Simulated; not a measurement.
**The cluster Si2Au4−: geometry, orbitals and charge**

What does the cluster Si2Au4− look like as a doublet, and where do its frontier electrons sit?

The runs use an electronic-structure code, Gaussian basis; UKS PBE0-D4/def2-TZVPD.

Levels to be run: a search for the lowest solution at PBE-D4/def2-SVP; a single point at PBE0-D4/def2-TZVPD.

7 further runs of the same task are left out: 3 that didn't finish, 4 set aside as unsound or not needed. Runs told in other sessions of the task aren't counted.

## Step 1: The relaxed structure

The geometry is that of the doublet, from an earlier relaxation (r2SCAN-D4/def2-SVPD). At that level it is the lowest of the isomers that a small search found.

6 atoms, charge -1, spin multiplicity 2.

Atoms are counted from 1 here; the program's logs count them from 0.

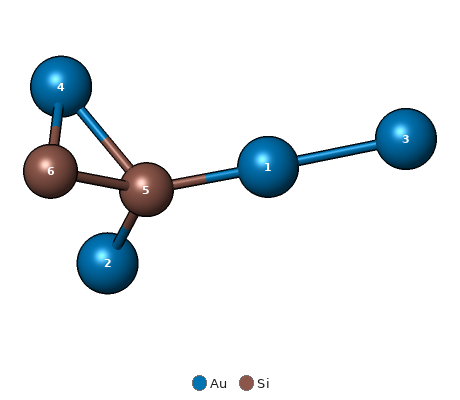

The geometry (gold blue, silicon brown); atoms are numbered from 1 in the order of the file.

Au takes a core potential in the def2 sets. No spin-orbit coupling is included. The ion is computed in the gas phase, without counter-ions or solvent.

Bonds by kind at the end (by distance):

```tsv
bond	count	shortest (Å)	longest (Å)
Au–Si	4	2.295	2.494
Si–Si	1	2.334	2.334
Au–Au	1	2.599	2.599
```

## Step 2: Searching for the lowest solution, PBE-D4/def2-SVP

start.molden holds the orbitals of an earlier run on this state, given as this run's starting guess.

Input file in.yaml:

```yaml
crystal:
  periodic: [false, false, false]
  atoms:
    - {symbol: Au, position_ang: [-0.938427, -1.449577, -0.291932]}
    - {symbol: Au, position_ang: [-0.204985, 1.985785, -1.701447]}
    - {symbol: Au, position_ang: [-1.919523, -3.816102, -0.728252]}
    - {symbol: Au, position_ang: [2.387766, 0.788321, 0.569089]}
    - {symbol: Si, position_ang: [-0.069231, 0.621388, 0.178003]}
    - {symbol: Si, position_ang: [0.744389, 1.870195, 1.974540]}
basis:
  gaussian: {orbitals: def2-SVP, initial_orbitals: start.molden}
total_charge: -1
magnetization: {spin_polarized: true, initial_magnetization: 1}
hamiltonian: {xc: pbe, dispersion: d4}
output: {orbitals: {seedname: orbitals}}
```

Launch:

```console
$ dft run in.yaml --threads 4 --pin off --events-out ev --progress --plain --max-ram 4787MiB
```

The log of the run:

```text
Functional definition: PBE
  name "PBE"
  cite "Perdew, Burke & Ernzerhof, Phys. Rev. Lett. 77, 3865 (1996) doi:10.1103/PhysRevLett.77.3865"
  parent pbe
  parameter kappa = 0.804
  parameter beta = 0.06672455060314922
  exchange = pbe_x(kappa = kappa, mu = beta*pi^2/3)
  correlation = pbe_c(beta = beta)
1672 factors; their error is unknown
mean field evaluation 1: about -30480.8669 eV, gradient 3.4e2 eV
mean field evaluation 2: about -30498.3728 eV, gradient 2.9e1 eV
mean field evaluation 4: about -30520.8801 eV, gradient 1.1e1 eV
mean field evaluation 8: about -30526.1318 eV, gradient 2.5e-2 eV
mean field evaluation 16: about -30525.8795 eV, gradient 6.5e0 eV
mean field evaluation 32: about -30526.0600 eV, gradient 3.1e-4 eV
mean field evaluation 64: about -30525.4501 eV, gradient 2.0e0 eV
mean field -30526.05999678 eV, -1121.8120135752 hartree, gradient 1.6e-5 eV, S^2 0.755431; 5 other end points of the search recorded, 0 dependent functions left out
reference -30526.06004288 eV, -1121.8120152693 hartree; 53, 52 occupied and 111, 112 virtual orbitals, 1672 factors
Total energy: -30526.51982766 eV, -1121.8289120484 hartree
```

Run time: 17 s. Hardware: 4 threads of Arm Neoverse V1, shared host.

From the report: HOMO -0.76 eV, LUMO 0.05 eV (over both spins); ⟨S²⟩ 0.755 (pure: 0.75).

## Step 3: Single point, PBE0-D4/def2-TZVPD

Edit in.yaml of step 2 so:

```diff
@@ -10,6 +10,7 @@
 basis:
-  gaussian: {orbitals: def2-SVP, initial_orbitals: start.molden}
+  gaussian: {orbitals: def2-TZVPD, initial_orbitals: start.molden}
 total_charge: -1
 magnetization: {spin_polarized: true, initial_magnetization: 1}
-hamiltonian: {xc: pbe, dispersion: d4}
+hamiltonian: {xc: pbe0, dispersion: d4}
+scf: {omitted_lower_state_checks: [starts]}
 output: {orbitals: {seedname: orbitals}}
```

Launched as before.

The log of the run:

```text
Functional definition: PBE0
  name "PBE0"
  cite "Adamo & Barone, J. Chem. Phys. 110, 6158 (1999) doi:10.1063/1.478522"
  cite "Perdew, Burke & Ernzerhof, Phys. Rev. Lett. 77, 3865 (1996) doi:10.1103/PhysRevLett.77.3865"
  parent pbe
  parameter a = 0.25
  parameter kappa = 0.804
  parameter beta = 0.06672455060314922
  exchange = (1 - a)*pbe_x(kappa = kappa, mu = beta*pi^2/3) + a*exact_x
  correlation = pbe_c(beta = beta)
these checks for a lower state are left out or cut short: starts
2236 factors; their error is unknown
mean field evaluation 1: about -30526.0917 eV, gradient 6.7e1 eV
mean field evaluation 2: about -30527.7339 eV, gradient 2.5e0 eV
mean field evaluation 4: about -30527.9730 eV, gradient 1.5e-1 eV
mean field evaluation 8: about -30527.9735 eV, gradient 2.0e-5 eV
mean field -30527.97346671 eV, -1121.8823322979 hartree, gradient 2.0e-5 eV, S^2 0.764861; 0 other end points of the search recorded, 0 dependent functions left out
reference -30527.97350315 eV, -1121.8823336371 hartree; 53, 52 occupied and 205, 206 virtual orbitals, 2236 factors
Total energy: -30528.37682947 eV, -1121.8971556058 hartree
Checks for a lower state left out: starts
```

Wall time 32 s (4 threads of Arm Neoverse V1, shared host); peak memory 1.4 GiB.

Report: HOMO -1.45 eV, LUMO 0.72 eV (over both spins); ⟨S²⟩ 0.765 (pure: 0.75).

Mulliken charges, from this run's orbitals:

```tsv
atom	value (e)
Au1	-0.29
Au2	-0.33
Au3	-0.32
Au4	-0.12
Si5	0.44
Si6	-0.37
```

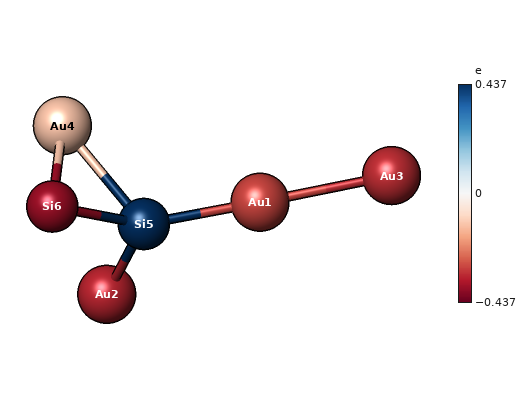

Mulliken charges, from this run's orbitals, as colours on the atoms.

Mulliken spin populations:

```tsv
atom	value (e)
Au1	0.00
Au2	0.19
Au3	0.00
Au4	0.02
Si5	-0.05
Si6	0.83
```

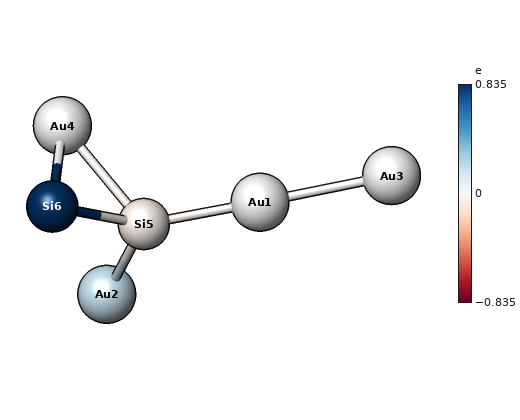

Mulliken spin populations, as colours on the atoms.

Largest Mayer bond orders: Au2–Si5 1.14; Au1–Si5 1.02; Au4–Si6 0.97; Au1–Au3 0.80; Si5–Si6 0.78; Au4–Si5 0.64; Au2–Si6 0.21.

## Step 4: Summary of results

```
                                          quantity                            value
                                       point group                               C1
                                    commonest bond  Au–Si, 4 of mean length 2.383 Å
HOMO, LUMO at PBE0-D4/def2-TZVPD (over both spins)                   -1.45, 0.72 eV
                                              ⟨S²⟩                            0.765
```

What this shows: No usable vibrations, so a minimum isn't proven. Whether this spin is the lowest isn't tested here.
